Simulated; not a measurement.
**Angle-resolved view of the (211) face of fcc Sr (16-atom slab)**

Aim: the bands that angle-resolved photoemission would see on the (211) face of fcc Sr (16-atom slab), and the vacuum level.

Method: DFT, PBEsol, plane-wave PAW, default files, scalar-relativistic.

## Step 1: Starting point

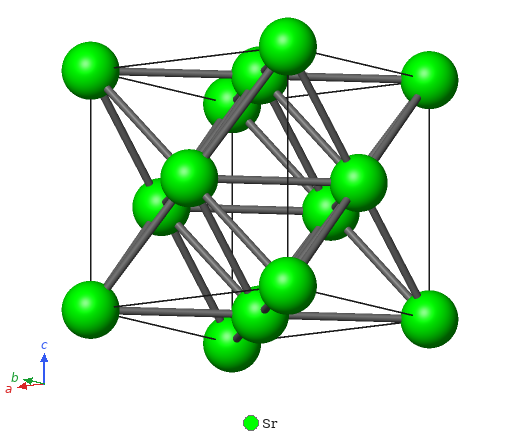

Start, viewed from a free direction; strontium green. This picture shows the conventional cell, with its axes. Some periodic images of atoms are drawn too.

## Step 2: The crystal that the slab is cut from

The crystal itself, as given and without relaxation, is the reference for what the surface changes.

input.yaml

```yaml
crystal:
  lattice:
    - [0.0, 3.04235, 3.04235]
    - [3.04235, 0.0, 3.04235]
    - [3.04235, 3.04235, 0.0]
  atoms:
    - { symbol: Sr, position: [0.0, 0.0, 0.0] }
kpoints:
  mp_grid: { grid: [6, 6, 6] }
scf:
  occupations: { method: fermi_dirac, width: 0.05 }
  n_extra_bands: 4
hamiltonian:
  xc: pbesol
  pseudopotentials: { kind: paw }
output:
  forces: true
  stress: true
```

Command:

```bash
$ dft run input.yaml --threads 4 --pin off --max-ram 12288MiB --backend cpu --events-out ev --progress --plain --runs-dir out
```

Numbers of over 12 decimals in the logs are rounded to 6 here.

The program printed:

```text
scf.n_extra_bands = 4 over 5 filled bands (N_el = 10.0): the run solves 9 bands
Engine: dft, aarch64-unknown-linux-gnu
Pseudopotentials: kind: paw
Pseudopotential: Sr, paw, valence charge 10, recommended cutoff 420 eV (normal), Sr.paw
Functional definition: PBEsol
  exchange = pbesol_x
  correlation = pbesol_c
Crystal: 1 atoms, lattice volume = 56.319 Å³
Basis set: ecut = 420 eV, 1067 PW (Γ), exchange–correlation on 60×60×60 points (8 copies of the dense FFT grid, shifted against one another)
Bands: 9, of which v1, the nominal top of the filled ones, is band 5 counted from 1 (4 counted from 0)
Symmetry: 48 space group operations
Space group: Fm-3m (ITA 225), of the structure as read, at distance tolerance 3.8e-5 Å
k-points: 16 of 216
Non-local potential: Sr, projectors of the file, l = 0: 3, l = 1: 2, l = 2: 2
PAW form: soft (Blöchl's): semilocal exchange-correlation on the pseudo side does not see the compensation charge
PAW frozen core: Sr, regenerated for the run's functional, and the local potential with it (the file was generated under x = pbe(κ = 0.804, μ = 0.219515), c = pbe(β = 0.066725))
PAW one-centre angular grid: Sr, 110 points (default); XC on 64 Gauss nodes
Initial density: superposition of atomic densities (neutral atoms: chi_scale 0, normalization atom), corrected by the library's trained network
Initial wavefunctions: pseudopotential atomic-orbital guess
Functional: x = pbesol(κ = 0.804, μ = 0.123457), c = pbesol(β = 0.046)
SCF iter   1: F=—  HF=-3492.185073 eV  |F-HF|=—  |Δ(HF+E_count)|=         —  Δρ=1.09e-3  dr2=2.86e-4  ethr=1.77e-3  ⟨swp⟩=6.6  Hψ=1247  notcnv=0
preconditioner: auto → none  [metal: Δε(μ)=0.053 eV  Ē_g=3.441 eV  σ=0.050 eV  W_gap=0.26  n_scr=8 (ndim 8)  ℏωp=7.0 eV  f_vac=0.000  D(μ)=2.53/eV (n_scr^D=14)  sad-step TF]
SCF iter   2: F=—  HF=-3492.185708 eV  |F-HF|=—  |Δ(HF+E_count)|=   6.35e-4  Δρ=4.50e-4  dr2=5.65e-5  ethr=2.86e-6  ⟨swp⟩=3.7  Hψ=421  notcnv=0
SCF iter   3: F=—  HF=-3492.185732 eV  |F-HF|=—  |Δ(HF+E_count)|=   2.37e-5  Δρ=1.10e-4  dr2=4.39e-6  ethr=5.65e-7  ⟨swp⟩=2.0  Hψ=199  notcnv=0
SCF iter   4: F=—  HF=-3492.185731 eV  |F-HF|=—  |Δ(HF+E_count)|=   1.21e-6  Δρ=3.97e-5  dr2=5.57e-7  ethr=4.39e-8  ⟨swp⟩=2.1  Hψ=198  notcnv=0
iter 5 did not close the SCF: its close was put off for the readings that it lacked (scf_convergence_deferred on its scf_iter line)
SCF iter   5: F=-3492.185730 eV  HF=-3492.185730 eV  |F-HF|=2.41e-9  |Δ(HF+E_count)|=   1.41e-7  Δρ=4.08e-6  dr2=5.69e-9  ethr=5.57e-9  ⟨swp⟩=2.9  Hψ=232  notcnv=0
SCF iter   6: F=-3492.185730 eV  HF=-3492.185730 eV  |F-HF|=5.45e-10  |Δ(HF+E_count)|=   1.15e-9  Δρ=1.79e-6  dr2=1.01e-9  ethr=5.69e-11  ⟨swp⟩=2.4  Hψ=453  notcnv=0
SCF 1 converged in 6 iterations: F = -3492.185730 eV  dr2 = 1.01e-9
  greatest PAW one-centre occupation: 0.988 electrons in one spin orbital (limit 2), on the Sr atom at site 0 (counted from 0), in its partial waves of l = 0
SCF converged after 6 iterations
Free energy (F): -3492.185730 eV
Harris-Foulkes:  -3492.185730 eV  (|F-HF|=5.45e-10)
Internal energy: -3492.166580 eV  (E = F + TS)
E sigma→0 (E₀):  -3492.176155 eV
Entropy (-TS):   -0.019150 eV (-19.150 meV/atom)
Fermi energy:    4.815613 eV
--- Per-component energies (eV) ---
  E_band       = -138.565428
  E_kinetic    = 241.134303
  E_local      = -778.773673  (includes V_loc(G=0)·N_el)
  E_nonlocal   = 204.243404
  E_hartree    = 197.432051
  E_xc         = -169.259980
  E_vxc        = -158.314341  (∫ρ·V_xc dr)
  E_paw        = -2644.565581  (= ΣΔE_a)
  E_vpaw       = -41.718552  (= ΣTr[D̂ρ^β])
  E_aug_tail   = -0.000001  (compensation charges beyond the density's cutoff)
  E_ewald      = -542.511450
  E_core_change = 0.134347  (= ΣΔE_core)
  E_smearing   = -0.019150  (= −TS)
  E_closure    = 0.000000  (closes the sum)
  Σ components = -3492.185730   (vs F -3492.185730, Δ=0.00e0)
--- Forces (eV/Å), atoms counted from 1 ---
  atom   1  Sr     0.00000000     0.00000000     0.00000000
  max |Σ_I F_I| component: 6.57e-32 eV/Å
--- Stress (GPa, compression-positive) ---
       -0.857024       0.000000       0.000000
        0.000000      -0.857024      -0.000000
       -0.000000      -0.000000      -0.857024
  P = ⅓ Tr σ = -0.8570 GPa (-8.570 kbar)
```

Elapsed: 0.75 s, on 4 threads of Arm Neoverse V2, shared host; peak memory 0.27 GiB; 1.1 s of CPU time.

This step gave:

- free energy: -3492.1857 eV
- energy at zero smearing: -3492.1762 eV
- smearing term TS: 0.01915 eV
- Fermi energy: 4.816 eV
- gap by band count: 0.05401 eV
- symmetry operations: 48
- pressure: -0.8570 GPa

The run ends at a pressure of -0.86 GPa.

## Step 3: Bands by layer

System of this step: Sr. The cell holds 16 atoms: 16 Sr. Cell: a = 4.303 Å, b = 13.606 Å, c = 31.631 Å, α = 90.0°, β = 90.0°, γ = 129.2°. It derives from Sr. How the cell was made: stoichiometric; both faces alike. Regions: L1, 1 atom (1 Sr); L2, 1 atom (1 Sr); L3, 1 atom (1 Sr); mid, 2 atoms (2 Sr); rest, 11 atoms (11 Sr). Vacuum lies along c.

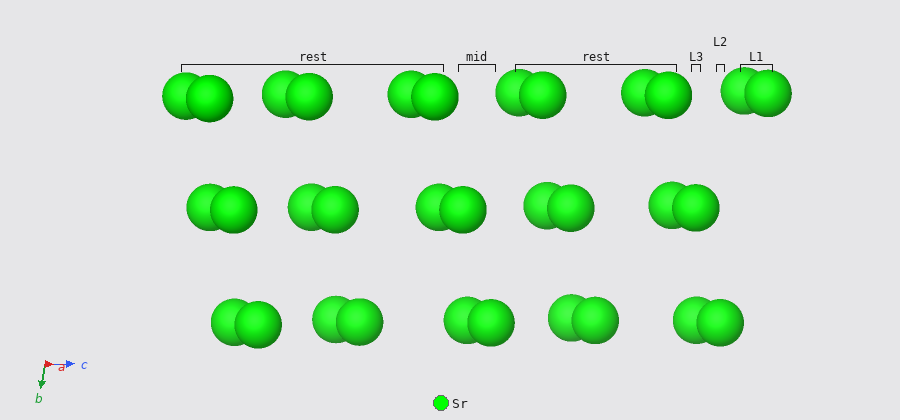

The cell of this step (strontium green). 2×1×1 cells are drawn.

This is the main run. States are solved along the surface zone's path and weighed by where they lie along the normal, since photoemission sees the top layers.

input.yaml

```yaml
crystal:
  lattice:
    - [4.3025326315, 0.0, 0.0]
    - [-8.605065263, 10.5390095488, 0.0]
    - [0.0, 0.0, 31.6305127974]
  atoms:
    - { symbol: Sr, position: [0.0355910291, 0.0177955146, 0.7807588992] }
    - { symbol: Sr, position: [0.878536709, 0.6892683545, 0.7453122565] }
    - { symbol: Sr, position: [0.7012383309, 0.3506191654, 0.7096650903] }
    - { symbol: Sr, position: [0.5370936279, 0.018546814, 0.6710720769] }
    - { symbol: Sr, position: [0.3703159267, 0.6851579633, 0.6339106934] }
    - { symbol: Sr, position: [0.2083333337, 0.3541666668, 0.598167408] }
    - { symbol: Sr, position: [0.0416666667, 0.0208333333, 0.558900445] }
    - { symbol: Sr, position: [0.8749999997, 0.6874999998, 0.519633482] }
    - { symbol: Sr, position: [0.7083333337, 0.3541666668, 0.480366518] }
    - { symbol: Sr, position: [0.5416666667, 0.0208333333, 0.441099555] }
    - { symbol: Sr, position: [0.3749999997, 0.6874999998, 0.401832592] }
    - { symbol: Sr, position: [0.2130174067, 0.3565087033, 0.3660893066] }
    - { symbol: Sr, position: [0.0462397054, 0.0231198527, 0.3289279231] }
    - { symbol: Sr, position: [0.8820950024, 0.6910475012, 0.2903349097] }
    - { symbol: Sr, position: [0.7047966244, 0.3523983122, 0.2546877435] }
    - { symbol: Sr, position: [0.5477423042, 0.0238711521, 0.2192411008] }
kpoints:
  mp_grid: { grid: [12, 12, 1] }
scf:
  occupations: { method: fermi_dirac, width: 0.05 }
  n_extra_bands: 47
hamiltonian:
  xc: pbesol
  pseudopotentials: { kind: paw }
output:
  forces: true
  write_potential: true
  volumetric_format: []
  efg: { contact_densities: true }
  dos:
    projected: true
    de: 0.05
    e_range: [-30, 12]
    method: { smearing: { sigma: 0.15, scheme: gaussian } }
  eigenstates:
    kpoints:
      - [0.5, 0.0, 0.0]
      - [0.45, 0.0, 0.0]
      - [0.4, 0.0, 0.0]
      - [0.35, 0.0, 0.0]
      - [0.3, 0.0, 0.0]
      - [0.25, 0.0, 0.0]
      # [... 27 more points ...]
      - [0.375, -0.375, 0.0]
      - [0.4375, -0.4375, 0.0]
    e_range: [-8.0, 4.0]
    unfold:
      supercell_matrix: [[1, 0, 0], [0, 1, 0], [0, 0, 1]]
      layers:
        axis: 3
        edges: [0.092781, 0.309631, 0.409609, 0.590391, 0.690368, 0.907217]
```

The program printed:

```text
[...]
Sr: output.efg is read without spin–orbit coupling, which moves field gradients at and beside such atoms by some per cent and up to a factor of two; PAW files take it under magnetization.noncollinear and magnetization.spin_orbit
[...]
Crystal: 16 atoms, lattice volume = 1434.268 Å³
Basis set: ecut = 420 eV, 27945 PW (Γ), exchange–correlation on 60×192×432 points (8 copies of the dense FFT grid, shifted against one another)
Bands: 127, of which v1, the nominal top of the filled ones, is band 80 counted from 1 (79 counted from 0)
Symmetry: 4 space group operations
[...]
k-points: 49 of 144
[...]
SCF iter   1: F=—  HF=-55873.189894 eV  |F-HF|=—  |Δ(HF+E_count)|=         —  Δρ=2.97e-3  dr2=9.36e0  ethr=1.77e-3  ⟨swp⟩=12.1  Hψ=41466  notcnv=0  defer=386
[...]
SCF iter   8: F=-55872.975535 eV  HF=-55872.975535 eV  |F-HF|=4.98e-8  |Δ(HF+E_count)|=   8.30e-8  Δρ=1.21e-6  dr2=7.79e-8  ethr=6.25e-11  ⟨swp⟩=24.3  Hψ=68181  notcnv=0
SCF 1 converged in 8 iterations: F = -55872.975535 eV  dr2 = 7.79e-8
[...]
NSCF: frozen V_eff on 35 k-points
WARN: The output density's exchange-correlation potential varies sharply where the density is thin. Do not read a vacuum level from v_tot or v_xc, or from such a field of the output density. On a cell that repeats whose density bears no net charge and no dipole along the vacuum's axis use v_es (v_loc + v_h of the components); under efield.dipole_correction with no amplitude use v_es + v_field, which holds any externa [...]
SCF converged after 8 iterations
Free energy (F): -55872.975535 eV
[...]
Internal energy: -55872.808951 eV  (E = F + TS)
E sigma→0 (E₀):  -55872.892243 eV
Entropy (-TS):   -0.166584 eV (-10.411 meV/atom)
Fermi energy:    2.165710 eV
[...]
--- Forces (eV/Å), atoms counted from 1 ---
  atom   1  Sr     0.00000000    -0.00991795    -0.00318754
  atom   2  Sr     0.00000000    -0.00044103    -0.00572702
  atom   3  Sr     0.00000000    -0.00781500     0.01003657
  atom   4  Sr     0.00000000    -0.00423962     0.02007599
  atom   5  Sr     0.00000000     0.00354566     0.01015055
  atom   6  Sr     0.00000000    -0.00427896    -0.14604263
  atom   7  Sr     0.00000000     0.01954638    -0.10719297
  atom   8  Sr     0.00000000    -0.00186651    -0.06112955
  atom   9  Sr     0.00000000     0.00186651     0.06112955
  atom  10  Sr     0.00000000    -0.01954638     0.10719297
  atom  11  Sr     0.00000000     0.00427896     0.14604263
  atom  12  Sr     0.00000000    -0.00354566    -0.01015055
  atom  13  Sr     0.00000000     0.00423962    -0.02007599
  atom  14  Sr     0.00000000     0.00781500    -0.01003657
  atom  15  Sr     0.00000000     0.00044103     0.00572702
  atom  16  Sr     0.00000000     0.00991795     0.00318754
  max |Σ_I F_I| component: 4.55e-17 eV/Å
--- PAW observables at the nuclei: V_zz in 10²¹ V/m², potentials from the cell's mean, atoms counted from 1 ---
  atom   1  Sr V_zz =    +3.371468   η = 0.7702   by run symmetry: allowed
            electrostatic potential = -5499.808325 V   contact ρ = 400410.572572 e/Å³
  atom   2  Sr V_zz =    +4.092896   η = 0.0248   by run symmetry: allowed
            electrostatic potential = -5500.083575 V   contact ρ = 400407.901731 e/Å³
  atom   3  Sr V_zz =    +2.648627   η = 0.3481   by run symmetry: allowed
            electrostatic potential = -5500.213991 V   contact ρ = 400406.065350 e/Å³
  atom   4  Sr V_zz =    +1.856309   η = 0.0162   by run symmetry: allowed
            electrostatic potential = -5500.562687 V   contact ρ = 400405.055756 e/Å³
  atom   5  Sr V_zz =    +1.392649   η = 0.2323   by run symmetry: allowed
            electrostatic potential = -5500.485378 V   contact ρ = 400404.860272 e/Å³
  atom   6  Sr V_zz =    +0.825062   η = 0.4629   by run symmetry: allowed
            electrostatic potential = -5500.452123 V   contact ρ = 400404.817736 e/Å³
  atom   7  Sr V_zz =    +1.143854   η = 0.3857   by run symmetry: allowed
            electrostatic potential = -5500.393238 V   contact ρ = 400405.153803 e/Å³
  atom   8  Sr V_zz =    +0.699396   η = 0.5745   by run symmetry: allowed
            electrostatic potential = -5500.378279 V   contact ρ = 400404.776322 e/Å³
  atom   9  Sr V_zz =    +0.699396   η = 0.5745   by run symmetry: allowed
            electrostatic potential = -5500.378279 V   contact ρ = 400404.776322 e/Å³
  atom  10  Sr V_zz =    +1.143854   η = 0.3857   by run symmetry: allowed
            electrostatic potential = -5500.393238 V   contact ρ = 400405.153803 e/Å³
  atom  11  Sr V_zz =    +0.825062   η = 0.4629   by run symmetry: allowed
            electrostatic potential = -5500.452123 V   contact ρ = 400404.817736 e/Å³
  atom  12  Sr V_zz =    +1.392649   η = 0.2323   by run symmetry: allowed
            electrostatic potential = -5500.485378 V   contact ρ = 400404.860272 e/Å³
  atom  13  Sr V_zz =    +1.856309   η = 0.0162   by run symmetry: allowed
            electrostatic potential = -5500.562687 V   contact ρ = 400405.055756 e/Å³
  atom  14  Sr V_zz =    +2.648627   η = 0.3481   by run symmetry: allowed
            electrostatic potential = -5500.213991 V   contact ρ = 400406.065350 e/Å³
  atom  15  Sr V_zz =    +4.092896   η = 0.0248   by run symmetry: allowed
            electrostatic potential = -5500.083575 V   contact ρ = 400407.901731 e/Å³
  atom  16  Sr V_zz =    +3.371468   η = 0.7702   by run symmetry: allowed
            electrostatic potential = -5499.808325 V   contact ρ = 400410.572572 e/Å³
--- Band table (eV; the first three rows and the last of 49) ---
  k-point 0: bands = [... 76 lower, 1.2106, 1.2892, 1.4331, 1.4860, 2.2874, 2.3048, 2.4815, 2.4932, ... 43 higher]
  k-point 1: bands = [... 76 lower, 1.1651, 1.3343, 1.4304, 1.5568, 2.2861, 2.3048, 2.4754, 2.4924, ... 43 higher]
  k-point 2: bands = [... 76 lower, 1.1817, 1.3145, 1.5381, 1.6698, 2.2812, 2.3048, 2.4552, 2.4885, ... 43 higher]
  k-point 48: bands = [... 76 lower, 1.9255, 1.9255, 2.1862, 2.1862, 2.2913, 2.2913, 2.4386, 2.4386, ... 43 higher]
```

The job ended after 5.1 min (4 threads; peak memory 7.7 GiB; 20 min of CPU time).

This step gave:

| Item | Value |
| --- | --- |
| free energy | -55872.9755 eV |
| energy at zero smearing | -55872.8922 eV |
| smearing term TS | 0.1666 eV |
| Fermi energy | 2.166 eV |
| symmetry operations | 4 |
| zero of energy | Fermi level |
| share of occupied states in no projected shell | 0.0549 of the occupied states in the window |
| DOS at the Fermi level | 20.92 states/eV/cell |
| work function, upper face | 2.523 eV |
| work function, lower face | 2.523 eV |

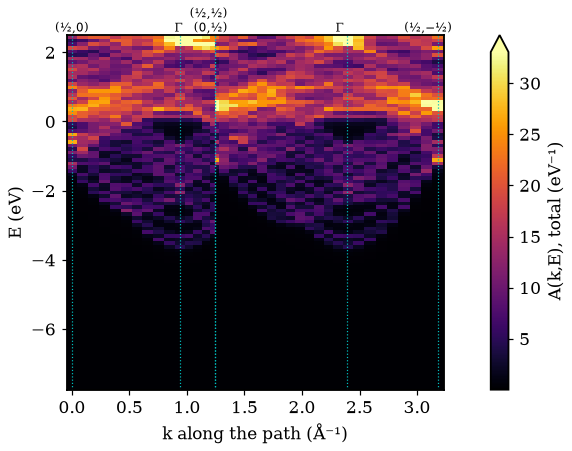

A(k,E), total over k along the path and E. Zero: Fermi level.

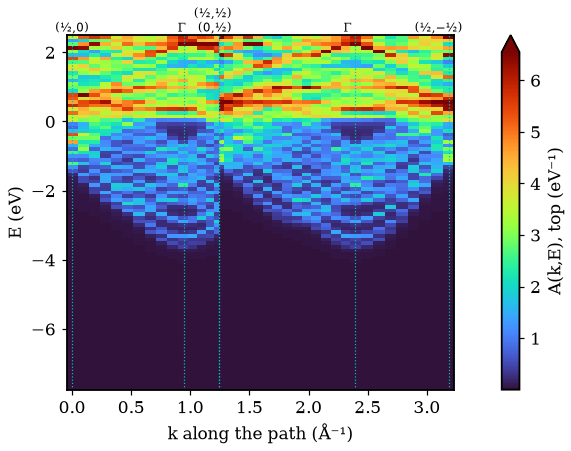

A(k,E), top over k along the path and E. Zero: Fermi level.

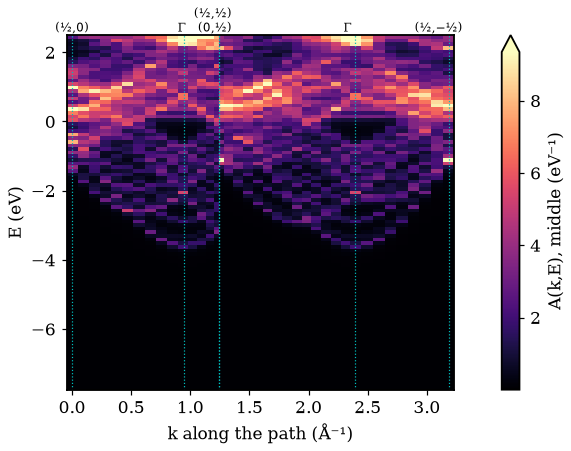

A(k,E), middle over k along the path and E. Zero: Fermi level.

Peaks of A(k,E) at the labelled points: for each region the eleven nearest the zero at most, each over 6 % of that point's highest, and the highest may be left out; weight and spread sum the levels within three half widths or 0.3 eV, so near peaks share levels. Peaks of the spectral function, the first 40 of 165 rows:

| point | weight on | E (eV) | A (1/eV) | weight near the peak | rms spread of levels (eV) |
| --- | --- | --- | --- | --- | --- |
| (½,0) | total | -1.22 | 14.98 | 6 | 0.18 |
| (½,0) | total | -0.94 | 14.13 | 4 | 0.144 |
| (½,0) | total | -0.6 | 27.89 | 10 | 0.111 |
| (½,0) | total | -0.38 | 26.44 | 10 | 0.111 |
| (½,0) | total | 0.1 | 22.53 | 10 | 0.113 |
| (½,0) | total | 0.32 | 28.05 | 14 | 0.156 |
| (½,0) | total | 0.44 | 23.95 | 12 | 0.147 |
| (½,0) | total | 0.5 | 21.93 | 14 | 0.176 |
| (½,0) | total | 0.7 | 22.03 | 12 | 0.195 |
| (½,0) | total | 0.96 | 28.86 | 10 | 0.151 |
| (½,0) | total | 1.08 | 18.1 | 8 | 0.132 |
| (½,0) | top | -1.22 | 2.679 | 0.994 | 0.172 |
| (½,0) | top | -0.94 | 3.158 | 0.839 | 0.144 |
| (½,0) | top | -0.6 | 4.67 | 1.798 | 0.109 |
| (½,0) | top | -0.36 | 5.426 | 1.798 | 0.109 |
| (½,0) | top | 0.06 | 4.089 | 1.668 | 0.102 |
| (½,0) | top | 0.1 | 4.082 | 1.668 | 0.102 |
| (½,0) | top | 0.24 | 5.151 | 2.971 | 0.17 |
| (½,0) | top | 0.52 | 7.171 | 3.561 | 0.182 |
| (½,0) | top | 0.74 | 7.433 | 2.962 | 0.159 |
| (½,0) | top | 0.96 | 3.161 | 2.003 | 0.15 |
| (½,0) | top | 1.08 | 2.99 | 1.077 | 0.132 |
| (½,0) | middle | -1.36 | 6.12 | 1.177 | 0.06 |
| (½,0) | middle | -1.22 | 2.59 | 1.861 | 0.199 |
| (½,0) | middle | -0.94 | 4.72 | 0.95 | 0.13 |
| (½,0) | middle | -0.62 | 9.041 | 2.853 | 0.116 |
| (½,0) | middle | -0.38 | 7.602 | 2.853 | 0.116 |
| (½,0) | middle | 0.1 | 6.793 | 3.29 | 0.12 |
| (½,0) | middle | 0.34 | 10.1 | 3.811 | 0.136 |
| (½,0) | middle | 0.68 | 5.154 | 2.998 | 0.195 |
| (½,0) | middle | 0.96 | 11.93 | 3.017 | 0.136 |
| (½,0) | middle | 1.08 | 5.418 | 2.94 | 0.129 |
| (½,0) | middle | 1.28 | 5.158 | 2.442 | 0.146 |
| Γ | total | -1.14 | 8.069 | 5 | 0.207 |
| Γ | total | -0.94 | 9.687 | 5 | 0.164 |
| Γ | total | -0.88 | 9.976 | 5 | 0.164 |
| Γ | total | -0.72 | 11.2 | 4 | 0.11 |
| Γ | total | 0.14 | 14.23 | 6 | 0.109 |
| Γ | total | 0.34 | 21.4 | 9 | 0.165 |
| Γ | total | 0.66 | 19.81 | 10 | 0.167 |

The DOS has structure finer than the step of the table below, so its rows give means over 2 eV, whole bins alone (the curve runs from -21.1 to 2.17 eV). Peaks (eV: height): total -18.5: 180, 0.5: 43.5; Sr 4d* 0.5: 42.3; Sr 5s -0.8: 11.8; Sr 5p -1.3: 0.110; Sr 4p -18.5: 180.

* holds the states left over by the projection beside any projected weight of its own. DOS against E, zero at the Fermi level; means over each step; values in states/eV/cell:

| E (eV) | total | Sr 4d* | Sr 5s | Sr 5p | Sr 4p |
| --- | --- | --- | --- | --- | --- |
| -20 | 5.66 | 0 | 0.0121 | 0 | 5.65 |
| -18 | 42.3 | 0 | 0.110 | 0 | 42.2 |
| -16 | 0 | 0 | 0 | 0 | 0 |
| -14 | 0 | 0 | 0 | 0 | 0 |
| -12 | 0 | 0 | 0 | 0 | 0 |
| -10 | 0 | 0 | 0 | 0 | 0 |
| -8 | 0 | 0 | 0 | 0 | 0 |
| -6 | 0 | 0 | 0 | 0 | 0 |
| -4 | 0.705 | 0.00205 | 0.698 | 0.00496 | 0 |
| -2 | 7.82 | 0.477 | 7.25 | 0.0856 | 0 |
| 0 | 26.0 | 20.8 | 5.19 | 0.0265 | 0 |

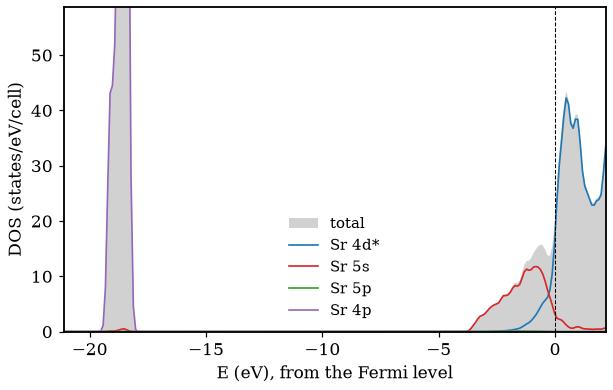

DOS against E. The peaks of deep states run off the scale.

Simulated valence spectra by photon energy, shown to 13 eV, since a deeper line would dwarf them at some energies; the 100 % can be that line's tail at the edge; this run's widths, added to any smearing of the DOS itself: Gaussian 0.3 eV, Lorentzian 0.2 eV plus 0.08 an eV of depth. The intensity by binding energy, zero at the Fermi level; values in % of the maximum within 13 eV:

| binding energy (eV) | 21.2 eV | 60 eV | 150 eV | 1486.7 eV | 9251.7 eV |
| --- | --- | --- | --- | --- | --- |
| 0 | 77.0 | 54.9 | 72.2 | 64.5 | 34.5 |
| 2 | 7.15 | 54.9 | 31.1 | 50.5 | 63.9 |
| 4 | 0.529 | 7.98 | 4.57 | 11.3 | 8.41 |
| 6 | 0.169 | 6.69 | 3.76 | 11.3 | 5.85 |
| 8 | 0.0868 | 8.81 | 4.91 | 15.3 | 7.55 |
| 10 | 0.0531 | 13.0 | 7.23 | 22.9 | 11.1 |
| 12 | - | 21.5 | 12.0 | 38.5 | 18.6 |

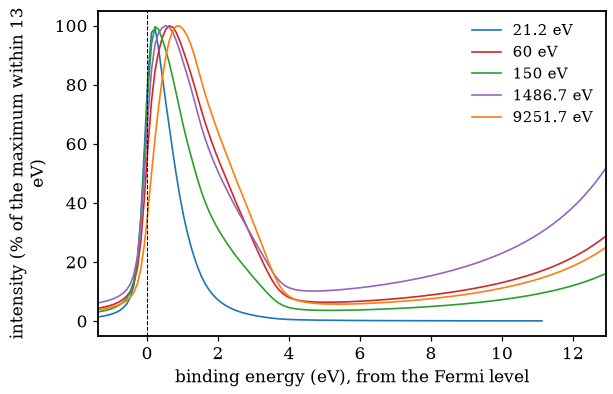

Intensity against binding energy.

Maxima picked by a test of local sharpness, so broad peaks and shoulders can be missing; peaks within 0.45 eV of a curve's cut are left out. Valence peaks, by row:

| photon energy (eV) | binding energy (eV) | height (% of the maximum within 13 eV) | main shell | its share (%) |
| --- | --- | --- | --- | --- |
| 21.2 | 0.2 | 100 | Sr 4d* | 98.6 |
| 60 | 18.8 | 1229 | Sr 4p | 99.95 |
| 60 | 0.65 | 100 | Sr 5s | 74.3 |
| 150 | 18.7 | 678.1 | Sr 4p | 99.95 |
| 150 | 0.25 | 100 | Sr 4d* | 74.17 |
| 1487 | 18.6 | 2184 | Sr 4p | 99.97 |
| 1487 | 0.55 | 100 | Sr 5s | 58.47 |
| 9252 | 18.6 | 1051 | Sr 4p | 99.92 |
| 9252 | 0.85 | 100 | Sr 5s | 95.65 |

(Part 1 of 2 ends here.)

[Logs are printed without paths, hosts, clocks, repeated set-up lines and the standing remarks that a program may print on its own settings, such as how far it seeks lower states.]

[Hosts, paths, dates, database ids (printed as entryN), source tags and the programs' standing remarks are cut or masked in the printed files.]

[Maps of the electrostatic potential energy from the program leave out the sawtooth potential of an applied field or a dipole correction, so their vacuum need not be flat; work functions include it.]
